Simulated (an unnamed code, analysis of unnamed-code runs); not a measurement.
# A defect in a sheet: V_Hf in monolayer HfS2, part 2 of 2

We look for the structure, spin, formation energy and gap states of neutral V_Hf in monolayer HfS2. Model: a cell of 27 host atoms with 1 Hf taken out.

unnamed code; plane-wave PAW DFT, PBEsol; supercells relaxed in a periodic cell with vacuum, the primitive cell and the final single points with the Coulomb interaction cut along the normal.

So far, gap on the k-mesh (eV): step 4 (band edges against the vacuum level) 1.09.

### Step 5. Relaxing the neutral defect

Level of this step: plane-wave PAW DFT, PBEsol, fully periodic cell with vacuum; relaxation of a defect in a monolayer at fixed charge, a uniform background where charged (unnamed code).

Atoms start from random displacements, so no symmetry is imposed. The relaxation runs in a plain periodic cell, 17 Å high against 33 Å with the cut-off, with 14 Å between the perfect sheet and its image; that is cheaper, but a defect with a dipole feels the field of its images there. Several total moments are run in turn (0 without spin polarisation, the others held), because an open shell can settle in more than one spin state.

q0.relax/input.yaml reads:

```yaml
crystal:
  lattice:
    - [10.79132809, 0.0, 0.0]
    - [-5.39566405, 9.34556427, 0.0]
    - [0.0, 0.0, 17.0]
  atoms:
    - { symbol: Hf, position: [0.33333333, 0.33333333, 0.5] }
    - { symbol: S, position: [0.22222222, 0.11111111, 0.58503947] }
    - { symbol: S, position: [0.11111111, 0.22222222, 0.41496053] }
    - { symbol: Hf, position: [0.33333333, 0.66666667, 0.5] }
    - { symbol: S, position: [0.22222222, 0.44444444, 0.58503947] }
    - { symbol: S, position: [0.11111111, 0.55555556, 0.41496053] }
    - { symbol: Hf, position: [0.33333333, 1.0, 0.5] }
    - { symbol: S, position: [0.22222222, 0.77777778, 0.58503947] }
    - { symbol: S, position: [0.11111111, 0.88888889, 0.41496053] }
    - { symbol: Hf, position: [0.66666667, 0.33333333, 0.5] }
    - { symbol: S, position: [0.55555556, 0.11111111, 0.58503947] }
    - { symbol: S, position: [0.44444444, 0.22222222, 0.41496053] }
    - { symbol: S, position: [0.55555556, 0.44444444, 0.58503947] }
    - { symbol: S, position: [0.44444444, 0.55555556, 0.41496053] }
    - { symbol: Hf, position: [0.66666667, 1.0, 0.5] }
    - { symbol: S, position: [0.55555556, 0.77777778, 0.58503947] }
    - { symbol: S, position: [0.44444444, 0.88888889, 0.41496053] }
    - { symbol: Hf, position: [1.0, 0.33333333, 0.5] }
    - { symbol: S, position: [0.88888889, 0.11111111, 0.58503947] }
    - { symbol: S, position: [0.77777778, 0.22222222, 0.41496053] }
    - { symbol: Hf, position: [1.0, 0.66666667, 0.5] }
    - { symbol: S, position: [0.88888889, 0.44444444, 0.58503947] }
    - { symbol: S, position: [0.77777778, 0.55555556, 0.41496053] }
    - { symbol: Hf, position: [1.0, 1.0, 0.5] }
    - { symbol: S, position: [0.88888889, 0.77777778, 0.58503947] }
    - { symbol: S, position: [0.77777778, 0.88888889, 0.41496053] }
basis:
  ecutwfc: 420
  xc_grid: 2
hamiltonian:
  xc: pbesol
kpoints:
  mp_grid: { grid: [2, 2, 1] }
scf:
  occupations: { method: fixed }
  max_iter: 100
output:
  forces: true
relax:
  f_tol: 0.02
  max_steps: 80
  random_displacement: { amplitude: 0.03, seed: 9978 }
```

Launch:

```bash
> dft run input.yaml --threads 4 --pin off --max-ram 10362MiB --backend cpu --events-out ev --progress --plain --runs-dir out
```

Numbers of over 12 decimals in the logs are rounded to 6 here.

What it wrote:

```text
[...]
Crystal: 26 atoms, lattice volume = 1714.468 Å³
Basis set: ecut = 420 eV, 33477 PW (Γ), exchange–correlation on 150×150×240 points (8 copies of the dense FFT grid, shifted against one another)
Bands: 190, of which v1, the nominal top of the filled ones, is band 158 counted from 1 (157 counted from 0)
Symmetry: 1 space group operations
k-points: 4
[...]
SCF iter   1: F=—  HF=-140744.933029 eV  |F-HF|=—  |Δ(HF+E_count)|=         —  Δρ=4.21e-3  dr2=7.10e-1  ethr=1.77e-3  ⟨swp⟩=5.2  Hψ=2708  notcnv=0  defer=120
[...]
SCF iter  11: F=-140744.819785 eV  HF=-140744.819783 eV  |F-HF|=1.31e-6  |Δ(HF+E_count)|=   3.53e-6  Δρ=1.61e-5  dr2=4.53e-6  ethr=3.16e-9  ⟨swp⟩=2.8  Hψ=2583  notcnv=0
SCF 1 converged in 11 iterations: F = -140744.819785 eV  dr2 = 4.53e-6
[...]
relax step   1: F+E_penalty+E_count = -140744.81978467 eV  Δ(F+E_penalty+E_count) = +0.000e0 eV  max|allowed force component| = 1.167e0 eV/Å  Δτ_max = 0.0000 Å  (11 SCF iters, dr2 threshold 1.00e-5 eV, accepted)
[...]
relax step   2: F+E_penalty+E_count = -140745.31428571 eV  Δ(F+E_penalty+E_count) = -4.945e-1 eV  max|allowed force component| = 3.535e-1 eV/Å  Δτ_max = 0.1949 Å  (7 SCF iters, dr2 threshold 8.51e-5 eV, accepted)
relax step   3: F+E_penalty+E_count = -140745.37662297 eV  Δ(F+E_penalty+E_count) = -6.234e-2 eV  max|allowed force component| = 4.892e-2 eV/Å  Δτ_max = 0.0511 Å  (8 SCF iters, dr2 threshold 7.81e-6 eV, accepted)
relax step   4: F+E_penalty+E_count = -140745.37866421 eV  Δ(F+E_penalty+E_count) = -2.041e-3 eV  max|allowed force component| = 2.419e-2 eV/Å  Δτ_max = 0.0068 Å  (8 SCF iters, accepted)
[...]
relax step   5: F+E_penalty+E_count = -140745.37992092 eV  Δ(F+E_penalty+E_count) = -1.257e-3 eV  max|allowed force component| = 1.536e-2 eV/Å  Δτ_max = 0.0135 Å  (8 SCF iters, accepted)
SCF converged after 8 iterations
Free energy (F): -140745.379921 eV
[...]
Internal energy: -140745.379921 eV  (E = F + TS)
E sigma→0 (E₀):  -140745.379921 eV
Fermi energy:    -1.670479 eV
[...]
--- Forces (eV/Å), atoms counted from 1 ---
  atom   1  Hf    -0.00360119    -0.00686441    -0.00222249
  atom   2  S      0.00637006    -0.00763670     0.00954376
  atom   3  S     -0.01497490     0.01419430    -0.01111389
  atom   4  Hf    -0.00925643    -0.00088581    -0.00059939
  atom   5  S     -0.00688568    -0.00239757    -0.00306734
  atom   6  S     -0.00269733    -0.01535594     0.00094719
  atom   7  Hf    -0.00681095     0.00623340    -0.00959145
  atom   8  S      0.00013355     0.00467070     0.00599283
  atom   9  S      0.01017702     0.00047089     0.00505231
  atom  10  Hf     0.00181485    -0.01230605    -0.00791535
  atom  11  S      0.00089223    -0.00595240     0.00936943
  atom  12  S      0.00003576    -0.00318662     0.00192630
  atom  13  S     -0.00443920     0.01053807     0.00134450
  atom  14  S      0.01273795     0.00053405     0.00114047
  atom  15  Hf    -0.00224556     0.01096012     0.00585450
  atom  16  S      0.00801271    -0.00558585     0.00119160
  atom  17  S     -0.00680824    -0.00261692     0.00720556
  atom  18  Hf     0.00429091    -0.00299718    -0.01433158
  atom  19  S     -0.00508756     0.00436625    -0.00334622
  atom  20  S      0.00878144     0.01262673    -0.00140491
  atom  21  Hf     0.01224887     0.00198121    -0.00457528
  atom  22  S      0.00737328    -0.00159420    -0.00167879
  atom  23  S     -0.00463894     0.00627308     0.00215428
  atom  24  Hf     0.00769939     0.00929377    -0.00031565
  atom  25  S     -0.01259239    -0.00496642     0.00509474
  atom  26  S     -0.00054372    -0.00979853     0.00316673
  max |Σ_I F_I| component: 1.78e-4 eV/Å
--- Relaxed structure (5 steps of the walk, 5 accepted, 0 SCFs on fresh bases) ---
  F+E_penalty+E_count = -140745.37992092 eV   max|allowed force component| = 1.536e-2 eV/Å
  atoms:
    - { symbol: Hf, position: [0.334188, 0.333577, 0.499913] }
    - { symbol: S, position: [0.222721, 0.110316, 0.587574] }
    - { symbol: S, position: [0.110789, 0.222319, 0.412351] }
    - { symbol: Hf, position: [0.334251, 0.666382, 0.500100] }
    - { symbol: S, position: [0.218949, 0.442236, 0.585536] }
    - { symbol: S, position: [0.111012, 0.554025, 0.412237] }
    - { symbol: Hf, position: [0.333458, 0.999518, 0.501527] }
    - { symbol: S, position: [0.222461, 0.778173, 0.587648] }
    - { symbol: S, position: [0.115157, 0.890503, 0.414453] }
    - { symbol: Hf, position: [0.666790, 0.332970, 0.500100] }
    - { symbol: S, position: [0.554592, 0.110310, 0.587832] }
    - { symbol: S, position: [0.442827, 0.217987, 0.414599] }
    - { symbol: S, position: [0.555331, 0.442759, 0.577095] }
    - { symbol: S, position: [0.441807, 0.553912, 0.422085] }
    - { symbol: Hf, position: [0.666640, 0.999072, 0.500241] }
    - { symbol: S, position: [0.554493, 0.778701, 0.577891] }
    - { symbol: S, position: [0.442944, 0.890502, 0.414623] }
    - { symbol: Hf, position: [1.000250, 0.332939, 0.498910] }
    - { symbol: S, position: [0.891120, 0.114299, 0.585557] }
    - { symbol: S, position: [0.778920, 0.222037, 0.412430] }
    - { symbol: Hf, position: [1.000235, 0.666172, 0.499659] }
    - { symbol: S, position: [0.891004, 0.442425, 0.585448] }
    - { symbol: S, position: [0.778626, 0.554120, 0.422717] }
    - { symbol: Hf, position: [1.000043, 0.999537, 0.499840] }
    - { symbol: S, position: [0.888643, 0.776937, 0.575923] }
    - { symbol: S, position: [0.778725, 0.890235, 0.422728] }
```

It took 61 s on 4 threads of Intel Xeon Platinum 8488C (Sapphire Rapids), shared host; peak memory 5.5 GiB.

In the next tables energies count from the displaced start, and moves from the positions in the input.

The steps of the relaxation:

| step | energy less that of the first step (eV) | largest force component (eV/Å) |
| --- | --- | --- |
| 1 | 0.0000 | 1.1671 |
| 2 | -0.4945 | 0.3535 |
| 3 | -0.5568 | 0.0489 |
| 4 | -0.5589 | 0.0242 |
| 5 | -0.5601 | 0.0154 |

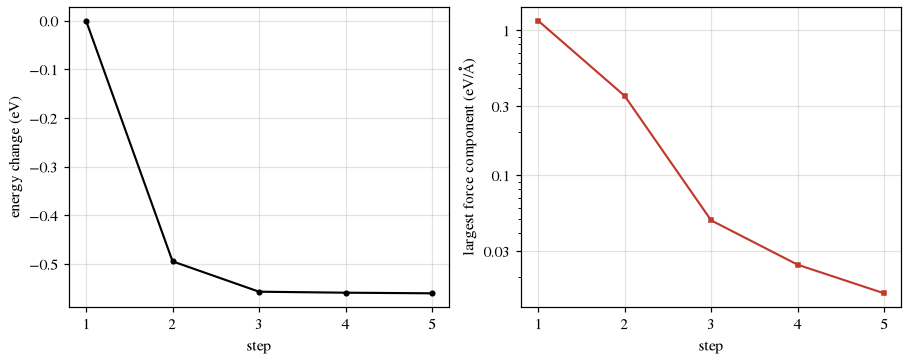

Energy and largest force along the relaxation.

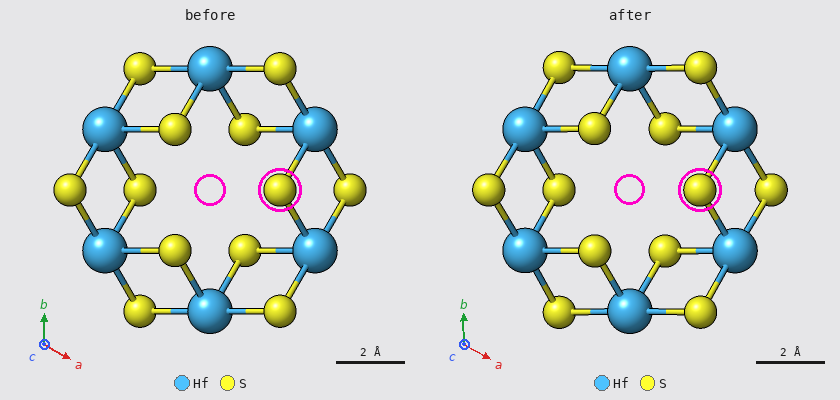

Before and after: the atoms that start within 5 Å of the centre. S25, which moves most, is ringed if it is among them. A ring with no atom in it marks the empty centre.

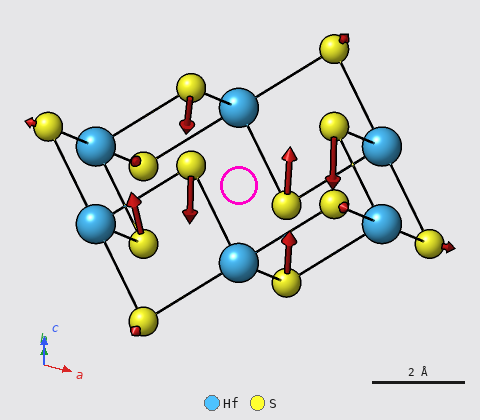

Displacements in the relaxation from the typed sites near the centre, exaggerated, the mean shift taken out; the longest in the cell stands for 0.15 Å. A ring marks the centre wherever it is empty.

The atoms that moved most (Å, from the sites as typed, ahead of the random displacement, the mean shift of all atoms taken out):

| atom | dx | dy | dz | length |
| --- | --- | --- | --- | --- |
| S25 | -0.002 | -0.004 | -0.154 | 0.154 |
| S13 | 0.003 | -0.012 | -0.134 | 0.135 |
| S26 | 0.000 | 0.017 | 0.133 | 0.134 |
| S23 | 0.013 | -0.009 | 0.133 | 0.134 |
| S14 | -0.023 | -0.011 | 0.122 | 0.124 |
| S16 | -0.020 | 0.013 | -0.121 | 0.123 |
| S11 | -0.010 | -0.003 | 0.048 | 0.049 |
| S6 | 0.004 | -0.010 | -0.046 | 0.047 |

Final coordinates:

```xyz
26
Lattice="10.7913 0.0000 0.0000 -5.3957 9.3456 0.0000 0.0000 0.0000 17.0000" Properties=species:S:1:pos:R:3
Hf    1.8065    3.1175    8.4985
S     1.8082    1.0310    9.9888
S    -0.0040    2.0777    7.0100
Hf    0.0114    6.2277    8.5017
S    -0.0234    4.1329    9.9541
S    -1.7914    5.1777    7.0080
Hf   -1.7946    9.3411    8.5260
S    -1.7981    7.2725    9.9900
S    -3.5622    8.3223    7.0457
Hf    5.3990    3.1118    8.5017
S     5.3896    1.0309    9.9931
S     3.6025    2.0372    7.0482
S     3.6038    4.1378    9.8106
S     1.7790    5.1766    7.1754
Hf    1.8033    9.3369    8.5041
S     1.7821    7.2774    9.8241
S    -0.0249    8.3222    7.0486
Hf    8.9976    3.1115    8.4815
S     8.9996    1.0682    9.9545
S     7.2075    2.0751    7.0113
Hf    7.1994    6.2258    8.4942
S     7.2279    4.1347    9.9526
S     5.4126    5.1786    7.1862
Hf    5.3986    9.3412    8.4973
S     5.3975    7.2609    9.7907
S     3.6001    8.3198    7.1864
```

The atoms nearest to the centre after the run:

| atom | distance (Å) |
| --- | --- |
| S25 | 2.443 |
| S26 | 2.468 |
| S13 | 2.469 |
| S23 | 2.476 |
| S16 | 2.479 |
| S14 | 2.484 |
| Hf4 | 3.586 |
| Hf15 | 3.587 |
| Hf1 | 3.591 |
| Hf24 | 3.595 |
| Hf10 | 3.602 |
| Hf21 | 3.602 |

All neutral relaxations:

| moment (μB) | filling | outcome | structures computed | largest displacement from the input (Å) | added thickness (Å) | time |
| --- | --- | --- | --- | --- | --- | --- |
| 0 | fixed | converged | 5 | 0.15 | 0.09 | 61 s |
| 2 | smeared | converged | 12 | 0.24 | 0.10 | 8.4 min |

With the common shift of the atoms taken out, the largest displacement is 0.15 Å, and the sheet with its defect is 0.09 Å thicker than the perfect one.

### Step 6. Energies and states on the vacuum scale

Single points with the cut-off give energies without the images along the normal, and levels against the vacuum; the images in the plane remain.

The cell differs from the one that the last finished run ended in (c 17.000 → 33.000 Å).

q0.point.pbesol/input.yaml reads:

```yaml
crystal:
  lattice:
    - [10.79132809, 0.0, 0.0]
    - [-5.39566405, 9.34556427, 0.0]
    - [0.0, 0.0, 33.0]
  atoms:
    - { symbol: Hf, position: [0.3341878, 0.33357702, 0.49995527] }
    - { symbol: S, position: [0.22272089, 0.11031584, 0.54511372] }
[... 10 atom lines left out ...]
    - { symbol: S, position: [0.55533086, 0.44275916, 0.53971568] }
    - { symbol: S, position: [0.44180678, 0.55391155, 0.45986191] }
[... 1 atom line left out ...]
    - { symbol: S, position: [0.55449314, 0.77870104, 0.54012558] }
[... 6 atom lines left out ...]
    - { symbol: S, position: [0.77862611, 0.55412042, 0.46018758] }
[... 1 atom line left out ...]
    - { symbol: S, position: [0.88864272, 0.77693717, 0.53911187] }
    - { symbol: S, position: [0.77872515, 0.89023542, 0.46019314] }
  periodic: [true, true, false]
basis:
  ecutwfc: 420
  xc_grid: 2
hamiltonian:
  xc: pbesol
kpoints:
  mp_grid: { grid: [2, 2, 1] }
scf:
  occupations: { method: fixed }
  max_iter: 100
output:
  forces: true
  eigenvalues: true
  eigenstates: { localisation: true }
  populations: true
  dos: { e_range: [-4, 4], de: 0.05, method: smearing }
checkpoint:
  write: "../q0.point.pbesol.run"
  compress: false
  write_wavefunctions: false
  write_every: 100000
```

What it wrote:

```text
[...]
Crystal: 26 atoms, lattice volume = 3328.085 Å³
Basis set: ecut = 420 eV, 64971 PW (Γ), exchange–correlation on 150×150×450 points (8 copies of the dense FFT grid, shifted against one another)
Bands: 190, of which v1, the nominal top of the filled ones, is band 158 counted from 1 (157 counted from 0)
Symmetry: 1 space group operations
[...]
k-points: 4
[...]
SCF iter   1: F=—  HF=-140745.490706 eV  |F-HF|=—  |Δ(HF+E_count)|=         —  Δρ=2.98e-3  dr2=5.96e-1  ethr=1.77e-3  ⟨swp⟩=6.0  Hψ=3386  notcnv=0  defer=120
[...]
SCF iter  13: F=-140745.379918 eV  HF=-140745.379918 eV  |F-HF|=1.54e-8  |Δ(HF+E_count)|=   2.86e-8  Δρ=1.05e-6  dr2=9.16e-8  ethr=3.16e-11  ⟨swp⟩=25.0  Hψ=7151  notcnv=0
SCF 1 converged in 13 iterations: F = -140745.379918 eV  dr2 = 9.16e-8
[...]
SCF converged after 13 iterations
Free energy (F): -140745.379918 eV
[...]
Internal energy: -140745.379918 eV  (E = F + TS)
E sigma→0 (E₀):  -140745.379918 eV
Fermi energy:    -6.662909 eV
[...]
--- Forces (eV/Å), atoms counted from 1 ---
  atom   1  Hf    -0.00360433    -0.00690744    -0.00225062
  atom   2  S      0.00638626    -0.00764808     0.00955575
  [... 1 atom left out ...]
  atom   4  Hf    -0.00925400    -0.00082290    -0.00056753
  [... 8 atoms left out ...]
  atom  13  S     -0.00443682     0.01056680     0.00134772
  atom  14  S      0.01276464     0.00053130     0.00115135
  atom  15  Hf    -0.00228755     0.01092097     0.00587650
  atom  16  S      0.00801500    -0.00557889     0.00119656
  [... 6 atoms left out ...]
  atom  23  S     -0.00459482     0.00624170     0.00216394
  atom  24  Hf     0.00773676     0.00929074    -0.00034614
  atom  25  S     -0.01261267    -0.00496127     0.00509941
  atom  26  S     -0.00052557    -0.00981138     0.00317959
  max |Σ_I F_I| component: 1.96e-4 eV/Å
--- Band table (eV) ---
[...]
[... further k-points left out ...]
  ° read free of the cell's end (the report's vacuum.weakly_bound_levels)
--- Löwdin populations: 26 sites ---
  site symbol       q [e]
     0     Hf     25.3459
     1      S      6.2652
  [... 1 atom left out ...]
     3     Hf     25.3464
  [... 8 atoms left out ...]
    12      S      6.1553
    13      S      6.1565
    14     Hf     25.3470
    15      S      6.1575
  [... 6 atoms left out ...]
    22      S      6.1524
    23     Hf     25.3474
    24      S      6.1516
    25      S      6.1532
  spilling = 0.003924 (of n_electrons = 316.000000)
```

Run time: 79 s. Hardware: 4 threads; peak memory 7.2 GiB.

With the cut-off the largest force on the relaxed structure is 0.023 eV/Å, so the structure stays at rest.

States next to the filling edge at the first k-point, on the run's own zero (eigenstates.tsv). The participation number counts the atoms that a state is spread over, of 26; bands count from 0.

| spin | band | energy (eV) | occupation | participation | largest share on | share |
| --- | --- | --- | --- | --- | --- | --- |
| both | 152 | -7.189 | 2.00 | 15.3 | S5 | 0.13 |
| both | 153 | -7.170 | 2.00 | 15.5 | S6 | 0.11 |
| both | 154 | -7.168 | 2.00 | 15.5 | S3 | 0.14 |
| both | 155 | -6.729 | 2.00 | 7.3 | S14 | 0.19 |
| both | 156 | -6.666 | 2.00 | 8.1 | S23 | 0.21 |
| both | 157 | -6.663 | 2.00 | 7.9 | S25 | 0.26 |
| both | 158 | -6.207 | 0.00 | 19.5 | S25 | 0.07 |
| both | 159 | -6.205 | 0.00 | 19.5 | S23 | 0.07 |
| both | 160 | -4.914 | 0.00 | 16.6 | Hf18 | 0.11 |
| both | 161 | -4.913 | 0.00 | 16.3 | Hf7 | 0.11 |
| both | 162 | -4.902 | 0.00 | 18.6 | Hf18 | 0.10 |

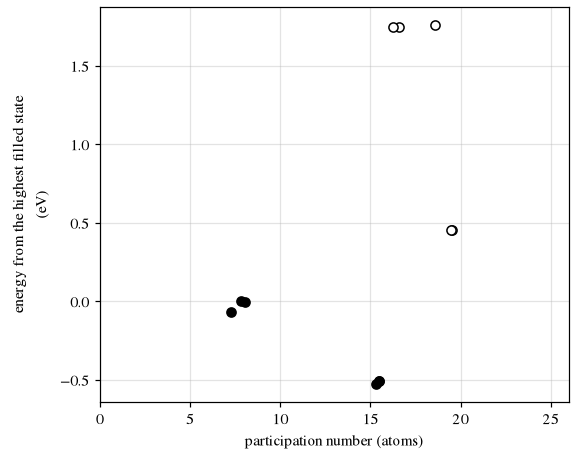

States next to the filling edge at the first k-point: energy against spread. Filled marks are occupied, open marks empty.

Under PBEsol at the first k-point of a 2×2×1 Γ-centred mesh, the highest filled state is spread over 8 of 26 atoms, and the lowest empty one, 0.46 eV above it, is spread over 20 of 26 atoms.

Valence electrons by atom (Löwdin), nearest atoms first, with the excess over far atoms of the same element, which can also hold differences between inequivalent host sites (the log counts sites from 0):

| atom | distance from the centre (Å) | electrons | excess |
| --- | --- | --- | --- |
| S25 | 2.44 | 6.152 | -0.108 |
| S26 | 2.47 | 6.153 | -0.107 |
| S13 | 2.47 | 6.155 | -0.104 |
| S23 | 2.48 | 6.152 | -0.107 |
| S16 | 2.48 | 6.157 | -0.102 |
| S14 | 2.48 | 6.156 | -0.103 |
| Hf4 | 3.59 | 25.346 | 0.027 |
| Hf15 | 3.59 | 25.347 | 0.028 |

Formation energy from total energies, with Hf (hcp) as references:

| total moment (μB) | formation energy (eV) |
| --- | --- |
| 0 | 9.33 |
| 2 | 9.41 |

At the limits that the elements set: 9.33 eV (Hf-rich) and 4.59 eV (S-rich); other compounds of these elements are not counted.

### Step 7. What came out

| Item | Value |
| --- | --- |
| valence top of the perfect sheet below vacuum | 6.29 eV |
| gap of the perfect sheet (PBEsol) | 1.09 eV |
| largest displacement, common shift taken out | 0.15 Å |
| atoms nearest to the centre | S 2.44, S 2.47, S 2.47, S 2.48, S 2.48, S 2.48 Å |
| formation energy, elements as references (PBEsol) | 9.33 eV |
| moment of the lowest state among those obtained | 0 μB |
| levels over 0.1 eV inside the gap, on about a quarter of the atoms or fewer | 0 |

What this shows: Under PBEsol the neutral defect costs 9.33 eV against the perfect sheet and the elements' reference phases, lowest with the moment held at 0 μB; the state with 2 μB lies 0.09 eV higher. At the first k-point no level inside the gap and clear of its edges is confined to about a quarter of the atoms or fewer. At the first k-point spread-out states at the valence top lack 4.0 electrons: the defect takes electrons from the sheet's band, as a shallow acceptor does. The energy depends on the cell's size and k-points through band filling. Limits: the images lie 10.8 Å apart in the plane; semilocal functionals make the gap too small and spread bound carriers; Kohn–Sham levels are not transition levels, and excitons, strong in sheets, are left out; spin–orbit coupling, which matters for the heavy atoms here, is left out; a free-standing sheet, no substrate.

[Logs are printed without paths, hosts, clocks, repeated set-up lines and the standing remarks that a program may print on its own settings, such as how far it seeks lower states.]

[Hosts, paths, dates, database ids (printed as entryN), source tags and the programs' standing remarks are cut or masked in the printed files.]

[Maps of the electrostatic potential energy from the unnamed code leave out the sawtooth potential of an applied field or a dipole correction, so their vacuum need not be flat.]
